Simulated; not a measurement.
# BGeO (quartet): PBE, r2SCAN, PBE0, B3LYP, wB97M-V, B2PLYP over vertical spin and charge gaps, cc-pVTZ, part 2 of 3

Gaussian basis; cc-pVTZ, all electrons in the functionals, frozen cores in the correlation of double hybrids and RPA. The steps go on from the part before.

## (15) PBE0, charge 1, triplet

File in.yaml:

```yaml
crystal:
  periodic: [false, false, false]
  atoms:
    - {symbol: Ge, position_ang: [0.000000, 0.000000, 1.719100]}
    - {symbol: B, position_ang: [0.000000, 0.000000, -0.255500]}
    - {symbol: O, position_ang: [0.000000, 0.000000, -1.463600]}
basis:
  gaussian: {orbitals: cc-pVTZ}
total_charge: 1
magnetization: {spin_polarized: true, initial_magnetization: 2}
hamiltonian: {xc: {name: PBE0}}
output: {forces: true, orbitals: {seedname: orbitals}}
```

Started as:

```console
$ dft run in.yaml --threads 2 --pin off --events-out ev --progress --plain --max-ram 16896MiB --backend cuda --devices 0, --max-vram 18GiB
```

Output, shortened:

```text
Functional definition: PBE0
  name "PBE0"
  cite "Adamo & Barone, J. Chem. Phys. 110, 6158 (1999) doi:10.1063/1.478522"
  cite "Perdew, Burke & Ernzerhof, Phys. Rev. Lett. 77, 3865 (1996) doi:10.1103/PhysRevLett.77.3865"
  parent pbe
[...]
793 factors; their error is unknown
[...]
mean field -59221.97651611 eV, -2176.3674948697 hartree, gradient 4.1e-5 eV, S^2 2.009101; 0 other end points of the search recorded, 0 dependent functions left out
[...]
reference -59221.97654342 eV, -2176.3674958733 hartree; 23, 21 occupied and 80, 82 virtual orbitals, 793 factors
Total energy: -59221.97654342 eV, -2176.3674958733 hartree
Atom 0 at     0.000000     0.000000     1.719100 Å, force     0.000000    -0.000000     1.135221 eV/Å
Atom 1 at     0.000000     0.000000    -0.255500 Å, force    -0.000000     0.000000    -2.137873 eV/Å
Atom 2 at     0.000000     0.000000    -1.463600 Å, force     0.000000     0.000000     1.002652 eV/Å
Dipole moment:    -0.000000     0.000000     0.911970 e Å
```

Run time: 2.3 s. Hardware: 1 × H100 (card shared with other runs) with 2 threads of AMD EPYC 7R13, shared host; peak host memory 0.78 GiB.

From the report: ⟨S²⟩ of the determinant 2.009 (pure triplet: 2.00).

From charge 0, quartet: +208.7 kcal/mol.

## (16) PBE0, charge 1, quintet

in.yaml, as its differences from that of step 15:

```diff
@@ -9,4 +9,4 @@
 total_charge: 1
-magnetization: {spin_polarized: true, initial_magnetization: 2}
+magnetization: {spin_polarized: true, initial_magnetization: 4}
 hamiltonian: {xc: {name: PBE0}}
-output: {forces: true, orbitals: {seedname: orbitals}}
+output: {orbitals: {seedname: orbitals}}
```

Same command.

Output, shortened:

```text
Functional definition: PBE0
  name "PBE0"
  cite "Adamo & Barone, J. Chem. Phys. 110, 6158 (1999) doi:10.1063/1.478522"
  cite "Perdew, Burke & Ernzerhof, Phys. Rev. Lett. 77, 3865 (1996) doi:10.1103/PhysRevLett.77.3865"
  parent pbe
[...]
793 factors; their error is unknown
[...]
mean field -59218.70159490 eV, -2176.2471437348 hartree, gradient 6.4e-5 eV, S^2 6.004660; 2 other end points of the search recorded, 0 dependent functions left out
reference -59218.70162180 eV, -2176.2471447237 hartree; 24, 20 occupied and 79, 83 virtual orbitals, 793 factors
Total energy: -59218.70162180 eV, -2176.2471447237 hartree
```

It took 6 s on 1 × H100 (card shared with other runs) with 2 threads of AMD EPYC 7R13, shared host; peak host memory 0.77 GiB.

From the report: ⟨S²⟩ of the determinant 6.005 (pure quintet: 6.00).

From charge 0, quartet: +284.2 kcal/mol.

The fields below are evaluated on a grid from the run's orbitals.

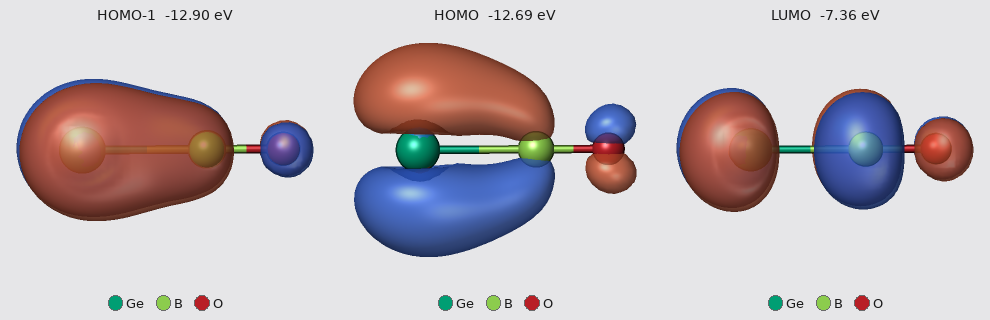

PBE0/cc-pVTZ orbitals (alpha spin) near the gap, drawn at the value that encloses 70 % of each; the two colours are the two signs.

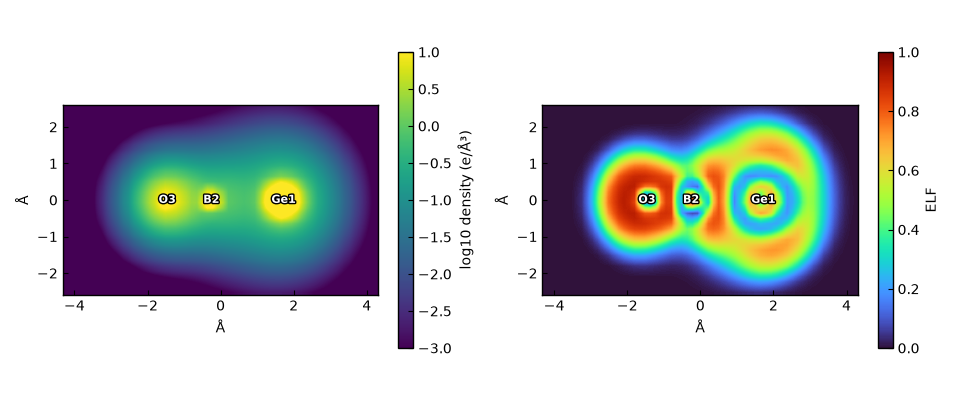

Density (left) and ELF (right) in a plane through or near 3 of the atoms.

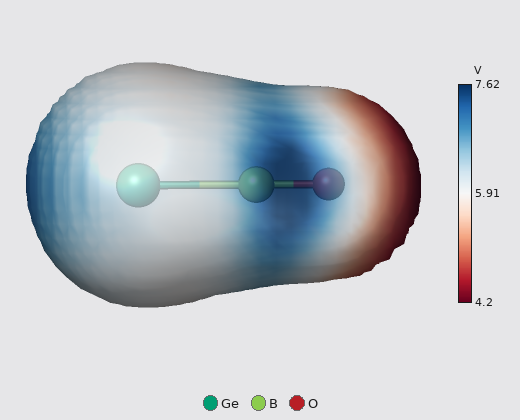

The potential that a unit positive charge feels on the 0.002 e/bohr³ surface, from 4.20 V near O3 to 7.62 V near B2.

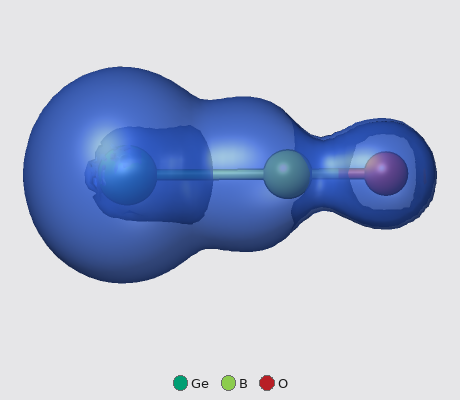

Spin density at ±0.09 e/Å³ (alpha excess blue, beta excess red).

## (17) B3LYP, charge 0, quartet

in.yaml, as its differences from that of step 16:

```diff
@@ -8,5 +8,3 @@
   gaussian: {orbitals: cc-pVTZ}
-total_charge: 1
-magnetization: {spin_polarized: true, initial_magnetization: 4}
-hamiltonian: {xc: {name: PBE0}}
-output: {orbitals: {seedname: orbitals}}
+magnetization: {spin_polarized: true, initial_magnetization: 3}
+hamiltonian: {xc: {name: B3LYP}}
```

Launched as before.

Output, shortened:

```text
Functional definition: B3LYP
  name "B3LYP"
  cite "Stephens, Devlin, Chabalowski & Frisch, J. Phys. Chem. 98, 11623 (1994) doi:10.1021/j100096a001"
  cite "Becke, Phys. Rev. A 38, 3098 (1988) doi:10.1103/PhysRevA.38.3098"
  cite "Lee, Yang & Parr, Phys. Rev. B 37, 785 (1988) doi:10.1103/PhysRevB.37.785"
  cite "Vosko, Wilk & Nusair, Can. J. Phys. 58, 1200 (1980) doi:10.1139/p80-159"
[...]
793 factors; their error is unknown
[...]
mean field -59242.51214120 eV, -2177.1221651722 hartree, gradient 2.1e-5 eV, S^2 3.751663; 0 other end points of the search recorded, 0 dependent functions left out
reference -59242.51233120 eV, -2177.1221721546 hartree; 24, 21 occupied and 79, 82 virtual orbitals, 793 factors
Total energy: -59242.51233120 eV, -2177.1221721546 hartree
```

Wall time 3 s (1 × H100 (card shared with other runs) with 2 threads of AMD EPYC 7R13, shared host); peak host memory 0.76 GiB.

From the report: ⟨S²⟩ of the determinant 3.752 (pure quartet: 3.75).

## (18) B3LYP, charge 0, doublet

in.yaml, as its differences from that of step 17:

```diff
@@ -8,3 +8,3 @@
   gaussian: {orbitals: cc-pVTZ}
-magnetization: {spin_polarized: true, initial_magnetization: 3}
+magnetization: {spin_polarized: true, initial_magnetization: 1}
 hamiltonian: {xc: {name: B3LYP}}
```

The command is unchanged.

Output, shortened:

```text
Functional definition: B3LYP
  name "B3LYP"
  cite "Stephens, Devlin, Chabalowski & Frisch, J. Phys. Chem. 98, 11623 (1994) doi:10.1021/j100096a001"
  cite "Becke, Phys. Rev. A 38, 3098 (1988) doi:10.1103/PhysRevA.38.3098"
  cite "Lee, Yang & Parr, Phys. Rev. B 37, 785 (1988) doi:10.1103/PhysRevB.37.785"
  cite "Vosko, Wilk & Nusair, Can. J. Phys. 58, 1200 (1980) doi:10.1139/p80-159"
[...]
793 factors; their error is unknown
[...]
mean field -59244.33590370 eV, -2177.1891872078 hartree, gradient 3.3e-5 eV, S^2 0.752822; 2 other end points of the search recorded, 0 dependent functions left out
reference -59244.33609632 eV, -2177.1891942864 hartree; 23, 22 occupied and 80, 81 virtual orbitals, 793 factors
Total energy: -59244.33609632 eV, -2177.1891942864 hartree
```

Run time: 3.5 s. Hardware: 1 × H100 (card shared with other runs) with 2 threads of AMD EPYC 7R13, shared host; peak host memory 0.77 GiB.

From the report: ⟨S²⟩ of the determinant 0.753 (pure doublet: 0.75).

From charge 0, quartet: -42.1 kcal/mol.

## (19) B3LYP, charge 0, sextet

in.yaml, as its differences from that of step 18:

```diff
@@ -8,3 +8,3 @@
   gaussian: {orbitals: cc-pVTZ}
-magnetization: {spin_polarized: true, initial_magnetization: 1}
+magnetization: {spin_polarized: true, initial_magnetization: 5}
 hamiltonian: {xc: {name: B3LYP}}
```

Launched as before.

Output, shortened:

```text
Functional definition: B3LYP
  name "B3LYP"
  cite "Stephens, Devlin, Chabalowski & Frisch, J. Phys. Chem. 98, 11623 (1994) doi:10.1021/j100096a001"
  cite "Becke, Phys. Rev. A 38, 3098 (1988) doi:10.1103/PhysRevA.38.3098"
  cite "Lee, Yang & Parr, Phys. Rev. B 37, 785 (1988) doi:10.1103/PhysRevB.37.785"
  cite "Vosko, Wilk & Nusair, Can. J. Phys. 58, 1200 (1980) doi:10.1139/p80-159"
[...]
793 factors; their error is unknown
[...]
mean field -59235.04364318 eV, -2176.8477029321 hartree, gradient 4.4e-5 eV, S^2 8.755927; 4 other end points of the search recorded, 0 dependent functions left out
reference -59235.04382666 eV, -2176.8477096751 hartree; 25, 20 occupied and 78, 83 virtual orbitals, 793 factors
Total energy: -59235.04382666 eV, -2176.8477096751 hartree
```

Run time: 12 s. Hardware: 1 × H100 (card shared with other runs) with 2 threads of AMD EPYC 7R13, shared host; peak host memory 0.77 GiB.

From the report: ⟨S²⟩ of the determinant 8.756 (pure sextet: 8.75).

From charge 0, quartet: +172.2 kcal/mol.

## (20) B3LYP, charge 1, triplet

in.yaml, as its differences from that of step 19:

```diff
@@ -8,3 +8,4 @@
   gaussian: {orbitals: cc-pVTZ}
-magnetization: {spin_polarized: true, initial_magnetization: 5}
+total_charge: 1
+magnetization: {spin_polarized: true, initial_magnetization: 2}
 hamiltonian: {xc: {name: B3LYP}}
```

The command is unchanged.

Output, shortened:

```text
Functional definition: B3LYP
  name "B3LYP"
  cite "Stephens, Devlin, Chabalowski & Frisch, J. Phys. Chem. 98, 11623 (1994) doi:10.1021/j100096a001"
  cite "Becke, Phys. Rev. A 38, 3098 (1988) doi:10.1103/PhysRevA.38.3098"
  cite "Lee, Yang & Parr, Phys. Rev. B 37, 785 (1988) doi:10.1103/PhysRevB.37.785"
  cite "Vosko, Wilk & Nusair, Can. J. Phys. 58, 1200 (1980) doi:10.1139/p80-159"
[...]
793 factors; their error is unknown
[...]
mean field -59233.60416929 eV, -2176.7948032425 hartree, gradient 7.9e-5 eV, S^2 2.005820; 3 other end points of the search recorded, 0 dependent functions left out
reference -59233.60436521 eV, -2176.7948104425 hartree; 23, 21 occupied and 80, 82 virtual orbitals, 793 factors
Total energy: -59233.60436521 eV, -2176.7948104425 hartree
```

Run time: 2.5 s. Hardware: 1 × H100 (card shared with other runs) with 2 threads of AMD EPYC 7R13, shared host; peak host memory 0.76 GiB.

From the report: ⟨S²⟩ of the determinant 2.006 (pure triplet: 2.00).

From charge 0, quartet: +205.4 kcal/mol.

## (21) B3LYP, charge 1, quintet

in.yaml, as its differences from that of step 20:

```diff
@@ -9,3 +9,3 @@
 total_charge: 1
-magnetization: {spin_polarized: true, initial_magnetization: 2}
+magnetization: {spin_polarized: true, initial_magnetization: 4}
 hamiltonian: {xc: {name: B3LYP}}
```

Launched as before.

Output, shortened:

```text
Functional definition: B3LYP
  name "B3LYP"
  cite "Stephens, Devlin, Chabalowski & Frisch, J. Phys. Chem. 98, 11623 (1994) doi:10.1021/j100096a001"
  cite "Becke, Phys. Rev. A 38, 3098 (1988) doi:10.1103/PhysRevA.38.3098"
  cite "Lee, Yang & Parr, Phys. Rev. B 37, 785 (1988) doi:10.1103/PhysRevB.37.785"
  cite "Vosko, Wilk & Nusair, Can. J. Phys. 58, 1200 (1980) doi:10.1139/p80-159"
[...]
793 factors; their error is unknown
[...]
mean field -59230.05818053 eV, -2176.6644905592 hartree, gradient 5.8e-5 eV, S^2 6.003849; 2 other end points of the search recorded, 0 dependent functions left out
reference -59230.05836624 eV, -2176.6644973838 hartree; 24, 20 occupied and 79, 83 virtual orbitals, 793 factors
Total energy: -59230.05836624 eV, -2176.6644973838 hartree
```

It took 10 s on 1 × H100 (card shared with other runs) with 2 threads of AMD EPYC 7R13, shared host; peak host memory 0.77 GiB.

From the report: ⟨S²⟩ of the determinant 6.004 (pure quintet: 6.00).

From charge 0, quartet: +287.2 kcal/mol.

## (22) wB97M-V, charge 0, quartet

in.yaml, as its differences from that of step 21:

```diff
@@ -8,4 +8,4 @@
   gaussian: {orbitals: cc-pVTZ}
-total_charge: 1
-magnetization: {spin_polarized: true, initial_magnetization: 4}
-hamiltonian: {xc: {name: B3LYP}}
+magnetization: {spin_polarized: true, initial_magnetization: 3}
+hamiltonian: {xc: {name: wB97M-V}}
+output: {forces: true, orbitals: {seedname: orbitals}}
```

Same command.

Output:

```text
Functional definition: wB97M-V
  name "wB97M-V"
  cite "Mardirossian & Head-Gordon, J. Chem. Phys. 144, 214110 (2016) doi:10.1063/1.4952647"
  cite "Becke, J. Chem. Phys. 107, 8554 (1997) doi:10.1063/1.475007"
  cite "Vydrov & Van Voorhis, J. Chem. Phys. 133, 244103 (2010) doi:10.1063/1.3521275"
  # Of w^i u^j: cxij and so on, Table III.
  parameter omega = 0.3/bohr
  parameter cx = 0.15
  parameter cx01 = 1.007
  parameter cx10 = 0.259
  parameter css00 = 0.443
  parameter css04 = -1.437
  parameter css10 = -4.535
  parameter css20 = -3.390
  parameter css43 = 4.278
  parameter cos00 = 1.000
  parameter cos10 = 1.358
  parameter cos20 = 2.924
  parameter cos21 = -8.812
  parameter cos60 = -1.390
  parameter cos61 = 9.142
  parameter b = 6.0
  parameter c = 0.01
  gx(w, u) = 1 - cx + cx01*u + cx10*w
  gss(w, u) = css00 + css04*u^4 + css10*w + css20*w^2 + css43*w^4*u^3
  gos(w, u) = cos00 + cos10*w + (cos20 + cos21*u)*w^2 + (cos60 + cos61*u)*w^6
  exchange = spin_sum(e_x_unif_sr(omega)*gx(b97_w, b97_u_x)) + cx*exact_x_sr(omega) + exact_x_lr(omega)
  correlation = spin_sum(e_c_pw_mod_same_spin*gss(b97_w, b97_u_same))
      + integral(e_c_pw_mod_opposite_spin*gos(b97_w_opposite, b97_u_opposite)) + vv10(b, c)
786 factors; their error is unknown
137 factors; integrals over basis functions are off by at most 1.2e-4 eV
mean field evaluation 1: about -59230.1260 eV, gradient 4.0e1 eV
mean field evaluation 2: about -59194.6966 eV, gradient 9.6e1 eV
mean field evaluation 4: about -59237.2057 eV, gradient 2.8e0 eV
mean field evaluation 8: about -59237.3068 eV, gradient 1.1e-1 eV
mean field evaluation 16: about -59237.4269 eV, gradient 7.0e-4 eV
mean field -59237.42689572 eV, -2176.9352858476 hartree, gradient 6.5e-5 eV, S^2 3.751857; 0 other end points of the search recorded, 0 dependent functions left out
the calculation of the forces begins
reference -59237.42692940 eV, -2176.9352870854 hartree; 24, 21 occupied and 79, 82 virtual orbitals, 786 factors
Total energy: -59237.42692940 eV, -2176.9352870854 hartree
Atom 0 at     0.000000     0.000000     1.719100 Å, force     0.000000    -0.000000     0.033379 eV/Å
Atom 1 at     0.000000     0.000000    -0.255500 Å, force    -0.000000     0.000000    -0.110499 eV/Å
Atom 2 at     0.000000     0.000000    -1.463600 Å, force    -0.000000     0.000000     0.077119 eV/Å
Dipole moment:    -0.000000     0.000000     0.751751 e Å
```

It took 7 s on 1 × H100 (card shared with other runs) with 2 threads of AMD EPYC 7R13, shared host; peak host memory 0.84 GiB.

From the report: ⟨S²⟩ of the determinant 3.752 (pure quartet: 3.75).

## (23) wB97M-V, charge 0, doublet

in.yaml, as its differences from that of step 22:

```diff
@@ -8,3 +8,3 @@
   gaussian: {orbitals: cc-pVTZ}
-magnetization: {spin_polarized: true, initial_magnetization: 3}
+magnetization: {spin_polarized: true, initial_magnetization: 1}
 hamiltonian: {xc: {name: wB97M-V}}
```

Launched as before.

Output:

```text
Functional definition: wB97M-V
  name "wB97M-V"
  cite "Mardirossian & Head-Gordon, J. Chem. Phys. 144, 214110 (2016) doi:10.1063/1.4952647"
  cite "Becke, J. Chem. Phys. 107, 8554 (1997) doi:10.1063/1.475007"
  cite "Vydrov & Van Voorhis, J. Chem. Phys. 133, 244103 (2010) doi:10.1063/1.3521275"
  # Of w^i u^j: cxij and so on, Table III.
  parameter omega = 0.3/bohr
  parameter cx = 0.15
  parameter cx01 = 1.007
  parameter cx10 = 0.259
  parameter css00 = 0.443
  parameter css04 = -1.437
  parameter css10 = -4.535
  parameter css20 = -3.390
  parameter css43 = 4.278
  parameter cos00 = 1.000
  parameter cos10 = 1.358
  parameter cos20 = 2.924
  parameter cos21 = -8.812
  parameter cos60 = -1.390
  parameter cos61 = 9.142
  parameter b = 6.0
  parameter c = 0.01
  gx(w, u) = 1 - cx + cx01*u + cx10*w
  gss(w, u) = css00 + css04*u^4 + css10*w + css20*w^2 + css43*w^4*u^3
  gos(w, u) = cos00 + cos10*w + (cos20 + cos21*u)*w^2 + (cos60 + cos61*u)*w^6
  exchange = spin_sum(e_x_unif_sr(omega)*gx(b97_w, b97_u_x)) + cx*exact_x_sr(omega) + exact_x_lr(omega)
  correlation = spin_sum(e_c_pw_mod_same_spin*gss(b97_w, b97_u_same))
      + integral(e_c_pw_mod_opposite_spin*gos(b97_w_opposite, b97_u_opposite)) + vv10(b, c)
786 factors; their error is unknown
137 factors; integrals over basis functions are off by at most 1.2e-4 eV
mean field evaluation 1: about -59232.1929 eV, gradient 4.1e1 eV
mean field evaluation 2: about -59210.9590 eV, gradient 8.2e1 eV
mean field evaluation 4: about -59239.0531 eV, gradient 1.9e0 eV
mean field evaluation 8: about -59239.2009 eV, gradient 1.6e-1 eV
mean field evaluation 16: about -59239.2011 eV, gradient 1.3e-4 eV
mean field -59239.20108268 eV, -2177.0004860157 hartree, gradient 3.8e-5 eV, S^2 0.753102; 1 other end points of the search recorded, 0 dependent functions left out
the calculation of the forces begins
reference -59239.20111775 eV, -2177.0004873047 hartree; 23, 22 occupied and 80, 81 virtual orbitals, 786 factors
Total energy: -59239.20111775 eV, -2177.0004873047 hartree
Atom 0 at     0.000000     0.000000     1.719100 Å, force     0.000000    -0.000000     1.631319 eV/Å
Atom 1 at     0.000000     0.000000    -0.255500 Å, force    -0.000000     0.000000    -1.645422 eV/Å
Atom 2 at     0.000000     0.000000    -1.463600 Å, force     0.000000     0.000000     0.014102 eV/Å
Dipole moment:     0.000000     0.000000     0.660195 e Å
```

Run time: 7.5 s. Hardware: 1 × H100 (card shared with other runs) with 2 threads of AMD EPYC 7R13, shared host; peak host memory 0.84 GiB.

From the report: ⟨S²⟩ of the determinant 0.753 (pure doublet: 0.75).

From charge 0, quartet: -40.9 kcal/mol.

## (24) wB97M-V, charge 0, sextet

in.yaml, as its differences from that of step 23:

```diff
@@ -8,4 +8,4 @@
   gaussian: {orbitals: cc-pVTZ}
-magnetization: {spin_polarized: true, initial_magnetization: 1}
+magnetization: {spin_polarized: true, initial_magnetization: 5}
 hamiltonian: {xc: {name: wB97M-V}}
-output: {forces: true, orbitals: {seedname: orbitals}}
+output: {orbitals: {seedname: orbitals}}
```

Launched as before.

Output, shortened:

```text
Functional definition: wB97M-V
  name "wB97M-V"
  cite "Mardirossian & Head-Gordon, J. Chem. Phys. 144, 214110 (2016) doi:10.1063/1.4952647"
  cite "Becke, J. Chem. Phys. 107, 8554 (1997) doi:10.1063/1.475007"
  cite "Vydrov & Van Voorhis, J. Chem. Phys. 133, 244103 (2010) doi:10.1063/1.3521275"
  # Of w^i u^j: cxij and so on, Table III.
[...]
  gx(w, u) = 1 - cx + cx01*u + cx10*w
[...]
      + integral(e_c_pw_mod_opposite_spin*gos(b97_w_opposite, b97_u_opposite)) + vv10(b, c)
786 factors; their error is unknown
137 factors; integrals over basis functions are off by at most 1.2e-4 eV
[...]
mean field -59229.82324140 eV, -2176.6558567051 hartree, gradient 1.3e-5 eV, S^2 8.755617; 3 other end points of the search recorded, 0 dependent functions left out
reference -59229.82327400 eV, -2176.6558579033 hartree; 25, 20 occupied and 78, 83 virtual orbitals, 786 factors
Total energy: -59229.82327400 eV, -2176.6558579033 hartree
```

Run time: 13 s. Hardware: 1 × H100 (card shared with other runs) with 2 threads of AMD EPYC 7R13, shared host; peak host memory 0.85 GiB.

From the report: ⟨S²⟩ of the determinant 8.756 (pure sextet: 8.75).

From charge 0, quartet: +175.3 kcal/mol.

## (25) wB97M-V, charge 1, triplet

in.yaml, as its differences from that of step 24:

```diff
@@ -8,4 +8,5 @@
   gaussian: {orbitals: cc-pVTZ}
-magnetization: {spin_polarized: true, initial_magnetization: 5}
+total_charge: 1
+magnetization: {spin_polarized: true, initial_magnetization: 2}
 hamiltonian: {xc: {name: wB97M-V}}
-output: {orbitals: {seedname: orbitals}}
+output: {forces: true, orbitals: {seedname: orbitals}}
```

The command is unchanged.

Output:

```text
Functional definition: wB97M-V
  name "wB97M-V"
  cite "Mardirossian & Head-Gordon, J. Chem. Phys. 144, 214110 (2016) doi:10.1063/1.4952647"
  cite "Becke, J. Chem. Phys. 107, 8554 (1997) doi:10.1063/1.475007"
  cite "Vydrov & Van Voorhis, J. Chem. Phys. 133, 244103 (2010) doi:10.1063/1.3521275"
  # Of w^i u^j: cxij and so on, Table III.
  parameter omega = 0.3/bohr
  parameter cx = 0.15
  parameter cx01 = 1.007
  parameter cx10 = 0.259
  parameter css00 = 0.443
  parameter css04 = -1.437
  parameter css10 = -4.535
  parameter css20 = -3.390
  parameter css43 = 4.278
  parameter cos00 = 1.000
  parameter cos10 = 1.358
  parameter cos20 = 2.924
  parameter cos21 = -8.812
  parameter cos60 = -1.390
  parameter cos61 = 9.142
  parameter b = 6.0
  parameter c = 0.01
  gx(w, u) = 1 - cx + cx01*u + cx10*w
  gss(w, u) = css00 + css04*u^4 + css10*w + css20*w^2 + css43*w^4*u^3
  gos(w, u) = cos00 + cos10*w + (cos20 + cos21*u)*w^2 + (cos60 + cos61*u)*w^6
  exchange = spin_sum(e_x_unif_sr(omega)*gx(b97_w, b97_u_x)) + cx*exact_x_sr(omega) + exact_x_lr(omega)
  correlation = spin_sum(e_c_pw_mod_same_spin*gss(b97_w, b97_u_same))
      + integral(e_c_pw_mod_opposite_spin*gos(b97_w_opposite, b97_u_opposite)) + vv10(b, c)
786 factors; their error is unknown
137 factors; integrals over basis functions are off by at most 1.2e-4 eV
mean field evaluation 1: about -59205.3953 eV, gradient 7.3e1 eV
mean field evaluation 2: about -58953.6520 eV, gradient 1.5e2 eV
mean field evaluation 4: about -59227.6707 eV, gradient 1.0e1 eV
mean field evaluation 8: about -59228.3990 eV, gradient 2.2e-1 eV
mean field evaluation 16: about -59228.5204 eV, gradient 4.0e-3 eV
mean field -59228.52035299 eV, -2176.6079764392 hartree, gradient 4.4e-5 eV, S^2 2.004788; 0 other end points of the search recorded, 0 dependent functions left out
the calculation of the forces begins
reference -59228.52039064 eV, -2176.6079778229 hartree; 23, 21 occupied and 80, 82 virtual orbitals, 786 factors
Total energy: -59228.52039064 eV, -2176.6079778229 hartree
Atom 0 at     0.000000     0.000000     1.719100 Å, force     0.000000    -0.000000     1.180003 eV/Å
Atom 1 at     0.000000     0.000000    -0.255500 Å, force    -0.000000    -0.000000    -2.480546 eV/Å
Atom 2 at     0.000000     0.000000    -1.463600 Å, force     0.000000     0.000000     1.300544 eV/Å
Dipole moment:    -0.000000     0.000000     0.933112 e Å
```

It took 2.4 s on 1 × H100 (card shared with other runs) with 2 threads of AMD EPYC 7R13, shared host; peak host memory 0.83 GiB.

From the report: ⟨S²⟩ of the determinant 2.005 (pure triplet: 2.00).

From charge 0, quartet: +205.4 kcal/mol.

(Continued in part 3 of 3.)
